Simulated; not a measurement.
# GeSb2Te4 (R3m): a band-gap study from PBE to G0W0 at the band limit

Aim: a best estimate of the quasiparticle gap of GeSb2Te4 (R3m), with each correction and its cost laid out.

Calculated with an electronic-structure code; density functionals, hybrids, G0W0, plane waves, PAW.

## 1. Starting point

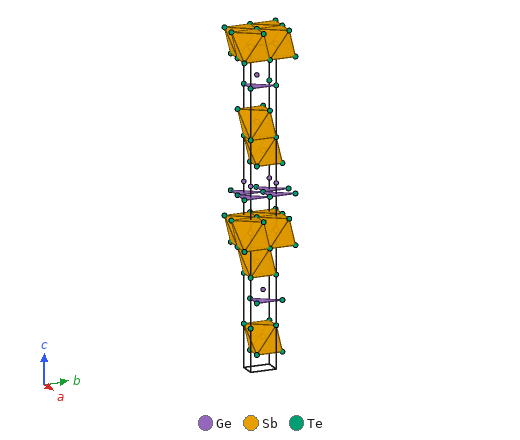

The cell as given, slightly off an axis (germanium purple, antimony orange, tellurium teal). This picture shows the conventional cell, with its axes. Bonds to atoms that aren't drawn are left out. Some periodic images of atoms are drawn too.

As a file:

```cif
data_structure
_symmetry_space_group_name_H-M 'R3m:H'
_symmetry_Int_Tables_number 160
_cell_length_a 4.3095
_cell_length_b 4.3095
_cell_length_c 41.6912
_cell_angle_alpha 90.000
_cell_angle_beta 90.000
_cell_angle_gamma 120.000
_cell_volume 670.53
loop_
_atom_site_label
_atom_site_type_symbol
_atom_site_symmetry_multiplicity
_atom_site_Wyckoff_symbol
_atom_site_fract_x
_atom_site_fract_y
_atom_site_fract_z
_atom_site_occupancy
Ge1 Ge 3 a 0.33333 0.66667 0.23712 1
Sb1 Sb 3 a 0.33333 0.66667 0.09319 1
Sb2 Sb 3 a 0.66667 0.33333 0.33132 1
Te1 Te 3 a 0.66667 0.33333 0.20310 1
Te2 Te 3 a 0.00000 0.00000 0.13417 1
Te3 Te 3 a 0.66667 0.33333 0.04470 1
Te4 Te 3 a 0.00000 0.00000 0.28972 1
```

The cell and positions are those that the Materials Project relaxed with its own functionals (PBE, PBE+U or r2SCAN), kept fixed. At the settings of the band run the largest force is still 0.09 eV/Å. Spin-orbit coupling is left out unless a step names it.

## 2. PBE bands

The cheap functional maps the bands first; the places of the edges decide which points the dearer methods must see.

This step: DFT, PBE, plane waves, PAW; PAW set soft_1.

input.yaml

```yaml
crystal:
  lattice:
    - [2.1547300807, 1.2440339921, 13.8970814052]
    - [-2.1547300807, 1.2440339921, 13.8970814052]
    - [0.0, -2.4880679842, 13.8970814052]
  atoms:
    - { symbol: Ge, position: [0.570457, 0.570457, 0.570457] }
    - { symbol: Sb, position: [0.426528, 0.426528, 0.426528] }
    - { symbol: Sb, position: [0.997988, 0.997988, 0.997988] }
    - { symbol: Te, position: [0.86977, 0.86977, 0.86977] }
    - { symbol: Te, position: [0.134165, 0.134165, 0.134165] }
    - { symbol: Te, position: [0.71137, 0.71137, 0.71137] }
    - { symbol: Te, position: [0.289721, 0.289721, 0.289721] }
kpoints:
  mp_grid: { grid: [6, 6, 6] }
  band_path:
    path:
      - [[0.0, 0.0, 0.0], [0.5, 0.5, 0.5], [0.82799106, 0.17200894, 0.5]]
      - [[0.5, -0.17200894, 0.17200894], [0.5, 0.0, 0.0], [0.0, 0.0, 0.0], [0.33600447, -0.33600447, 0.0]]
      - [[0.66399553, 0.0, 0.33600447], [0.5, 0.0, 0.5], [0.0, 0.0, 0.0]]
    npoints: 10
hamiltonian:
  xc: pbe
  pseudopotentials: { kind: paw, paw: { folder: soft_1 } }
scf:
  occupations: { method: fermi_dirac, width: 0.02 }
  n_extra_bands: 6
output:
  eigenvalues: true
  forces: true
  stress: true
  write_density: true
  write_potential: true
  elf: true
  volumetric_format: npy
```

Command:

```console
$ dft run input.yaml --threads 2 --pin off --max-ram 73728MiB --backend cuda --events-out ev --progress --plain --runs-dir out --devices 1 --max-vram 13GiB
```

Numbers of over 12 decimals in the logs are rounded to 6 here.

The log of the run:

```text
basis.fft_grid_basis auto: the FFT boxes are laid along the combinations [[1, -1, 0], [0, 1, 0], [0, -1, 1]] of the cell's own vectors, 4.309, 14.118 and 4.309 Å long. The dense box has 30×96×30 points. Along the cell's own vectors, as sized, it would have 96×96×96, 10.24 times as many. Of the 6 symmetry operations that the crystal satisfies within crystal.symmetry.tolerance (time reversal apart; of a slab, those tha [...]
scf.n_extra_bands = 6 over 54 filled bands (N_el = 108.0): the run solves 60 bands
GPUs: using 1 of 1 available (devices: 1).
Engine: dft, x86_64-unknown-linux-gnu
Pseudopotentials: kind: paw
Pseudopotential: Ge, paw, valence charge 14, recommended cutoff 420 eV (normal), soft_1/Ge.paw
Pseudopotential: Sb, paw, valence charge 15, recommended cutoff 420 eV (normal), soft_1/Sb.paw
Pseudopotential: Te, paw, valence charge 16, recommended cutoff 420 eV (normal), soft_1/Te.paw
Functional definition: PBE
  parameter kappa = 0.804
  parameter beta = 0.066725
  exchange = pbe_x(kappa = kappa, mu = beta*pi^2/3)
  correlation = pbe_c(beta = beta)
device memory: the entry about to start is reckoned to put 3.9 GiB on a device that reports 66.7 GiB free (of which the cap on the GPU budget leaves the run 13.0 GiB)
GPU FFT provider: cuFFT
GPU libraries: cuBLAS 13.8.2, cuFFT 12.4.0, cuSOLVER 12.3.4
Crystal: 7 atoms, lattice volume = 223.512 Å³
Basis set: ecut = 420 eV, 4337 PW (Γ), FFT grids on a1−a2, a2, −a2+a3, exchange–correlation on 60×192×60 points (8 copies of the dense FFT grid, shifted against one another)
Bands: 60, of which v1, the nominal top of the filled ones, is band 54 counted from 1 (53 counted from 0)
Symmetry: 6 space group operations
Space group: R3m (ITA 160), of the structure as read, at distance tolerance 6.1e-5 Å
k-points: 32 of 216 (time reversal used)
Non-local potential: Ge, projectors of the file, l = 0: 2, l = 1: 2, l = 2: 3, l = 3: 1
Non-local potential: Sb, projectors of the file, l = 0: 2, l = 1: 2, l = 2: 2, l = 3: 1
Non-local potential: Te, projectors of the file, l = 0: 2, l = 1: 2, l = 2: 2, l = 3: 1
PAW form: soft (Blöchl's): semilocal exchange-correlation on the pseudo side does not see the compensation charge
PAW one-centre angular grid: Ge, 590 points (default); XC on 64 Gauss nodes
PAW one-centre angular grid: Sb, 590 points (default); XC on 64 Gauss nodes
PAW one-centre angular grid: Te, 590 points (default); XC on 64 Gauss nodes
Initial density: superposition of atomic densities (chi_scale 0.1, normalization cell, long waves kept (reshape's long-wave potential 0.10 eV rms))
Initial wavefunctions: pseudopotential atomic-orbital guess
GPU buffer pool allocated for 86400 grid points (all kernels)
GPU transforms: local potential and band sums: pruned to the plane-wave sphere, on 30×96×30
Functional: x = pbe(κ = 0.804, μ = 0.219515), c = pbe(β = 0.066725)
SCF iter   1: F=—  HF=-45185.299002 eV  |F-HF|=—  |Δ(HF+E_count)|=         —  Δρ=1.51e-2  dr2=1.89e0  ethr=3.10e-3  ⟨swp⟩=6.7  Hψ=7520  notcnv=0
preconditioner: auto → Resta (q_TF=auto, 2.417 Å⁻¹)  ε∞=5.5  [insulator: Δε(μ)=0.449 eV  Ē_g=7.202 eV  σ=0.020 eV  W_gap=1.00  n_scr=58 (ndim 8)  ℏωp=15.3 eV  f_vac=0.008  D(μ)=0.00/eV (n_scr^D=0)  ε∞_Penn≈5.5]
SCF iter   2: F=—  HF=-45185.133704 eV  |F-HF|=—  |Δ(HF+E_count)|=   1.65e-1  Δρ=8.82e-3  dr2=3.22e-1  ethr=1.75e-3  ⟨swp⟩=2.8  Hψ=2521  notcnv=0  defer=38
SCF iter   3: F=—  HF=-45185.113788 eV  |F-HF|=—  |Δ(HF+E_count)|=   1.99e-2  Δρ=5.01e-3  dr2=9.05e-2  ethr=2.98e-4  ⟨swp⟩=3.0  Hψ=2437  notcnv=0  defer=39
SCF iter   4: F=—  HF=-45185.112533 eV  |F-HF|=—  |Δ(HF+E_count)|=   1.25e-3  Δρ=1.13e-3  dr2=6.14e-3  ethr=8.38e-5  ⟨swp⟩=2.7  Hψ=2342  notcnv=0  defer=39
SCF iter   5: F=—  HF=-45185.113358 eV  |F-HF|=—  |Δ(HF+E_count)|=   8.25e-4  Δρ=4.52e-4  dr2=4.64e-3  ethr=5.69e-6  ⟨swp⟩=2.2  Hψ=2699  notcnv=0  defer=38
SCF iter   6: F=—  HF=-45185.113462 eV  |F-HF|=—  |Δ(HF+E_count)|=   1.04e-4  Δρ=2.09e-4  dr2=3.49e-4  ethr=4.30e-6  ⟨swp⟩=2.0  Hψ=2066  notcnv=0  defer=38
SCF iter   7: F=—  HF=-45185.113707 eV  |F-HF|=—  |Δ(HF+E_count)|=   2.45e-4  Δρ=8.04e-5  dr2=2.66e-5  ethr=3.23e-7  ⟨swp⟩=2.1  Hψ=2610  notcnv=0  defer=37
SCF iter   8: F=—  HF=-45185.113950 eV  |F-HF|=—  |Δ(HF+E_count)|=   2.43e-4  Δρ=2.79e-5  dr2=2.38e-6  ethr=2.46e-8  ⟨swp⟩=2.0  Hψ=2807  notcnv=0  defer=37
SCF iter   9: F=—  HF=-45185.113951 eV  |F-HF|=—  |Δ(HF+E_count)|=   1.43e-6  Δρ=1.11e-5  dr2=3.08e-7  ethr=2.20e-9  ⟨swp⟩=2.0  Hψ=2910  notcnv=0  defer=37
SCF iter  10: F=-45185.113952 eV  HF=-45185.113952 eV  |F-HF|=9.60e-8  |Δ(HF+E_count)|=   1.85e-7  Δρ=4.45e-6  dr2=5.15e-8  ethr=9.26e-11  ⟨swp⟩=15.3  Hψ=17871  notcnv=0
SCF 1 converged in 10 iterations: F = -45185.113952 eV  dr2 = 5.15e-8
[...]
device memory: the entry about to start is reckoned to put 3.1 GiB on a device that reports 73.8 GiB free (of which the cap on the GPU budget leaves the run 13.0 GiB)
NSCF: frozen V_eff on 73 k-points
SCF converged after 10 iterations
Free energy (F): -45185.113952 eV
Harris-Foulkes:  -45185.113952 eV  (|F-HF|=9.60e-8)
Internal energy: -45185.113949 eV  (E = F + TS)
E sigma→0 (E₀):  -45185.113950 eV
Entropy (-TS):   -0.000003 eV (-0.000 meV/atom)
Fermi energy:    8.995404 eV
--- Per-component energies (eV) ---
  E_band       = -1567.794003
  E_kinetic    = 1099.165958
  E_local      = -12150.753202  (includes V_loc(G=0)·N_el)
  E_nonlocal   = 1250.608657
  E_hartree    = 5725.537976
  E_xc         = -759.045073
  E_vxc        = -653.208271  (∫ρ·V_xc dr)
  E_paw        = -29771.281144  (= ΣΔE_a)
  E_vpaw       = -2564.679422  (= ΣTr[D̂ρ^β])
  E_aug_tail   = 0.000646  (compensation charges beyond the density's cutoff)
  E_ewald      = -10579.347766
  E_smearing   = -0.000003  (= −TS)
  E_closure    = 0.000000  (closes the sum)
  Σ components = -45185.113952   (vs F -45185.113952, Δ=0.00e0)
--- Forces (eV/Å), atoms counted from 1 ---
  atom   1  Ge     0.00000000     0.00000000    -0.04871660
  atom   2  Sb     0.00000000     0.00000000     0.07059996
  atom   3  Sb     0.00000000     0.00000000    -0.06882569
  atom   4  Te     0.00000000    -0.00000000     0.09288219
  atom   5  Te     0.00000000     0.00000000    -0.03097712
  atom   6  Te     0.00000000    -0.00000000     0.01580664
  atom   7  Te     0.00000000    -0.00000000    -0.03075033
  max |Σ_I F_I| component: 1.90e-5 eV/Å
--- Stress (GPa, compression-positive) ---
        0.025528       0.000000      -0.000000
        0.000000       0.025528      -0.000000
       -0.000000      -0.000000       0.329623
  P = ⅓ Tr σ = 0.1269 GPa (1.269 kbar)
--- Band table (eV; the first three rows and the last of 32) ---
  k-point 0: bands = [... 50 lower, 7.5098, 7.5098, 7.8481, 8.7055, 9.3040, 9.3040, 9.3185, 10.1224, ... 2 higher]
  k-point 1: bands = [... 50 lower, 7.4139, 7.6539, 8.2435, 8.6386, 9.4832, 9.5430, 9.8419, 10.6164, ... 2 higher]
  k-point 2: bands = [... 50 lower, 6.7632, 7.3773, 7.6009, 7.9073, 9.8197, 9.9557, 10.5206, 10.7238, ... 2 higher]
  k-point 31: bands = [... 50 lower, 7.6268, 7.6268, 7.6322, 8.7822, 9.1986, 9.1986, 9.2619, 10.2490, ... 2 higher]
```

Elapsed: 17 s, on 1 × NVIDIA H100 80GB HBM3 (shared by 6 runs) with 2 threads of AMD EPYC 7R13 (Zen 3), shared host; peak memory 1.2 GiB; 6.7 s of CPU time.

In the SCF lines HF is the Harris–Foulkes energy and dr2 the Hartree energy of the density residual, in eV; the loop may stop once dr2 is under the threshold and the program's other checks hold. Hψ counts applications of the Hamiltonian.

Numbers from this step:

```
pressure             : 0.1269 GPa
filled bands         : 54
gap                  : 0.2852 eV
valence top at       : k = (0.100, 0.000, 0.000)
conduction bottom at : k = (0.533, 0.467, 0.500)
least direct gap     : 0.3115 eV
```

The gap is indirect, with the least direct gap 0.03 eV higher.

The electronic bands at the labelled points (eV, zero at the top of the highest nominally filled band):

| point | band 51 | band 52 | band 53 | band 54 | band 55 | band 56 | band 57 | band 58 |
| --- | --- | --- | --- | --- | --- | --- | --- | --- |
| Γ | -1.31 | -1.31 | -0.97 | -0.11 | 0.48 | 0.48 | 0.50 | 1.30 |
| T | -1.19 | -1.19 | -1.19 | -0.04 | 0.38 | 0.38 | 0.44 | 1.43 |
| H2 | -2.31 | -1.39 | -1.13 | -0.80 | 0.99 | 1.41 | 1.49 | 2.85 |
| jump to H0 | -2.31 | -1.39 | -1.13 | -0.80 | 0.99 | 1.41 | 1.49 | 2.85 |
| L | -1.73 | -1.58 | -1.33 | -1.04 | 0.72 | 0.95 | 1.19 | 1.85 |
| Γ | -1.31 | -1.31 | -0.97 | -0.11 | 0.48 | 0.48 | 0.50 | 1.30 |
| S0 | -2.21 | -1.53 | -0.94 | -0.93 | 1.08 | 1.18 | 1.74 | 2.60 |
| jump to S2 | -2.21 | -1.53 | -0.94 | -0.93 | 1.08 | 1.18 | 1.74 | 2.60 |
| F | -2.37 | -1.97 | -1.35 | -0.46 | 0.35 | 0.87 | 1.69 | 1.90 |
| Γ | -1.31 | -1.31 | -0.97 | -0.11 | 0.48 | 0.48 | 0.50 | 1.30 |

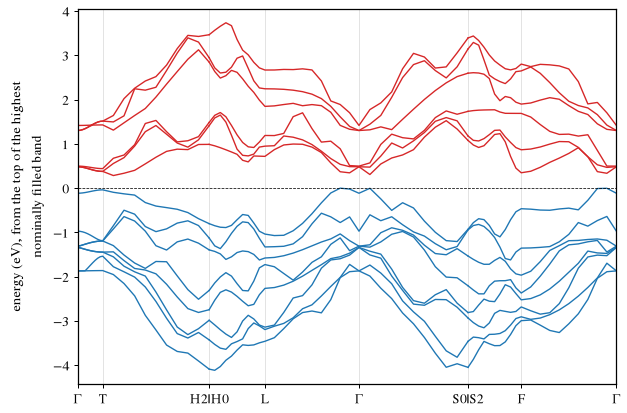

Electronic bands along the path; lines of filled and empty bands in two colours.

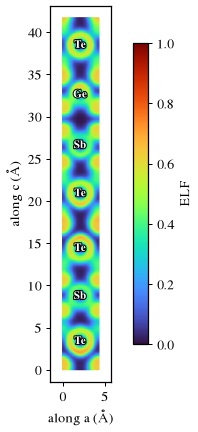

ELF in the ac plane of the conventional cell at fractional y = 0.000, with atoms of Ge and Sb and Te within 0.2 Å of it. It is the smooth field of the valence electrons, not physical close to the nuclei. The map starts off the cell's origin, so that atoms lie inside it.

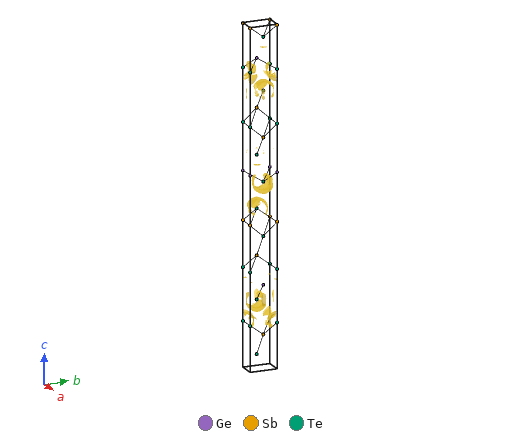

Surface of ELF = 0.64. Bonds to atoms that aren't drawn are left out.

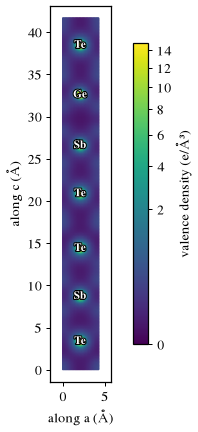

Valence density in the ac plane of the conventional cell at fractional y = 0.000, with atoms of Ge and Sb and Te within 0.2 Å of it. It is the smooth field of the valence electrons, not physical close to the nuclei. The map starts off the cell's origin, so that atoms lie inside it. The colour scale is stretched toward low values.

## 3. PBE+SOC

Spin-orbit coupling can split or shift the edges; a non-collinear run measures by how much.

This step: DFT, PBE with spin-orbit coupling, plane waves, PAW; PAW set soft_1.

input.yaml

```yaml
crystal:
  lattice:
    - [2.1547300807, 1.2440339921, 13.8970814052]
    - [-2.1547300807, 1.2440339921, 13.8970814052]
    - [0.0, -2.4880679842, 13.8970814052]
  atoms:
    - { symbol: Ge, position: [0.570457, 0.570457, 0.570457] }
    - { symbol: Sb, position: [0.426528, 0.426528, 0.426528] }
    - { symbol: Sb, position: [0.997988, 0.997988, 0.997988] }
    - { symbol: Te, position: [0.86977, 0.86977, 0.86977] }
    - { symbol: Te, position: [0.134165, 0.134165, 0.134165] }
    - { symbol: Te, position: [0.71137, 0.71137, 0.71137] }
    - { symbol: Te, position: [0.289721, 0.289721, 0.289721] }
kpoints:
  mp_grid: { grid: [6, 6, 6] }
  band_path:
    path:
      - [0.0, 0.0, 0.0]
      - [0.5, 0.5, 0.5]
      - [0.82799106, 0.17200894, 0.5]
      - [0.5, -0.17200894, 0.17200894]
      - [0.5, 0.0, 0.0]
      - [0.33600447, -0.33600447, 0.0]
      - [0.66399553, 0.0, 0.33600447]
      - [0.5, 0.0, 0.5]
      - [0.1, 0.0, 0.0]
      - [0.532799106, 0.467200894, 0.5]
      - [0.033600447, -0.033600447, 0.0]
    npoints: 1
hamiltonian:
  xc: pbe
  pseudopotentials: { kind: paw_fr, paw: { folder: soft_1 } }
scf:
  occupations: { method: fermi_dirac, width: 0.02 }
  n_extra_bands: 12
magnetization:
  noncollinear: true
  spin_orbit: true
output:
  eigenvalues: true
  forces: true
  stress: true
```

The log of the run:

```text
[...]
GPUs: using 1 of 1 available (devices: 1).
[...]
non-collinear run that drives no moment, with spin-orbit: no starting moment large enough to seed its density (crystal.atoms[].spin), no starting occupations that ask for one, no magnetisation constraint and no magnetic field, so the semilocal B_xc is pinned to zero
[...]
k-point 0: bands = [... 104 lower, 7.9488, 7.9488, 8.6620, 8.6620, 8.9577, 8.9577, 9.4674, 9.4674, ... 8 higher]
  k-point 1: bands = [... 104 lower, 8.2598, 8.2702, 8.5754, 8.7238, 9.2827, 9.3036, 9.7053, 9.7167, ... 8 higher]
  k-point 2: bands = [... 104 lower, 7.6571, 7.6866, 7.9341, 7.9708, 9.6401, 9.6538, 10.1136, 10.1137, ... 8 higher]
  k-point 31: bands = [... 104 lower, 7.8841, 7.8841, 8.6412, 8.6412, 9.0251, 9.0251, 9.3483, 9.3483, ... 8 higher]
[key lines of the parts left out:]
SCF converged after 10 iterations
Magnetization: |M| = 0.0000 μB,  M = (+0.0000, +0.0000, +0.0000) μB
Free energy (F): -45200.889443 eV
Fermi energy:    8.935397 eV
P = ⅓ Tr σ = 0.2429 GPa (2.429 kbar)
```

Wall time 19 s (1 × NVIDIA H100 80GB HBM3 (shared by 6 runs) with 2 threads); peak memory 1.3 GiB.

This step gave:

```yaml
pressure: 0.2429 GPa
gap: 0.02224 eV
valence_top_at: k = (0.167, 0.167, 0.333)
conduction_bottom_at: k = (0.034, -0.034, 0.000)
least_direct_gap: 0.04317 eV
```

The gap by band count is 0.02 eV. The coupling has all but closed it or inverted the bands, so the difference from PBE may be no measure of the shift, and the valence top moves to (0.167, 0.167, 0.333), and the conduction bottom moves to (0.034, -0.034, 0.000).

## 4. HSE06

HSE06 mixes in a quarter of exact exchange at short range. Exchange couples all pairs of k points, which makes a full band path dear, so levels are read on the mesh and at chosen points.

This step: DFT, HSE06, plane waves, PAW; PAW set soft_1.

Edit input.yaml of step 3 so:

```diff
@@ -14,3 +14,3 @@
 kpoints:
-  mp_grid: { grid: [6, 6, 6] }
+  mp_grid: { grid: [4, 4, 4] }
   band_path:
@@ -30,13 +30,8 @@
 hamiltonian:
-  xc: pbe
-  pseudopotentials: { kind: paw_fr, paw: { folder: soft_1 } }
+  xc: hse06
+  pseudopotentials: { kind: paw, paw: { folder: soft_1 } }
 scf:
-  occupations: { method: fermi_dirac, width: 0.02 }
-  n_extra_bands: 12
-magnetization:
-  noncollinear: true
-  spin_orbit: true
+  occupations: { method: fixed }
+  n_extra_bands: 6
 output:
   eigenvalues: true
-  forces: true
-  stress: true
```

The log of the run:

```text
[...]
GPUs: using 1 of 1 available (devices: 1).
[...]
davidson cushion auto → on  (no smearing: the cushion is to keep the highest requested band from converging to the state above it; pin scf.eigensolver.cushion to override)
[...]
GPU FFT provider: cuFFT
GPU libraries: cuBLAS 13.8.2, cuFFT 12.4.0, cuSOLVER 12.3.4
Crystal: 7 atoms, lattice volume = 223.512 Å³
Basis set: ecut = 420 eV, 4337 PW (Γ), FFT grids on a1−a3, a2−a3, a3
[...]
Fermi energy:    8.753593 eV
[...]
--- Band table (eV; the first three rows and the last of 13) ---
  k-point 0: bands = [... 50 lower, 7.0951, 7.0951, 7.7040, 8.6096, 9.3144, 9.3144, 9.3331, 10.2585, ... 2 higher]
  k-point 1: bands = [... 50 lower, 6.7438, 7.0844, 7.7403, 8.0291, 9.8408, 9.8625, 10.3060, 10.9312, ... 2 higher]
  k-point 2: bands = [... 50 lower, 6.6500, 6.7785, 7.1547, 7.5149, 9.6271, 9.8684, 10.0866, 10.8806, ... 2 higher]
  k-point 12: bands = [... 50 lower, 7.2097, 7.2097, 7.3835, 8.7536, 9.2093, 9.2093, 9.2213, 10.4100, ... 2 higher]
[key lines of the parts left out:]
Free energy (F): -45211.808108 eV
```

Run time: 88 s. Hardware: 1 × NVIDIA H100 80GB HBM3 (shared by 6 runs) with 2 threads; peak memory 2.2 GiB; 2.2 min of CPU time.

Numbers from this step:

```yaml
gap: 0.3897 eV
valence_top_at: T
conduction_bottom_at: k = (0.533, 0.467, 0.500)
least_direct_gap: 0.4557 eV
```

The gap stands +0.10 eV against PBE, and the valence top moves to (0.500, 0.500, 0.500).

[end of part 1 of 2]

[Paths, hosts, dates, memory and timing lines, banners, echoed tables and standing remarks are left out of the program output.]

[Logs are printed without paths, hosts, clocks, repeated set-up lines and the standing remarks that a program may print on its own settings, such as how far it seeks lower states.]

[Runs of the session that timed out or met a known fault of the program may be left out.]

[Cells called generated may have been cut or substituted from an entry of the Crystallography Open Database or the Materials Project.]

[Hosts, paths, dates, database ids (printed as entryN), source tags and the programs' standing remarks are cut or masked in the printed files.]
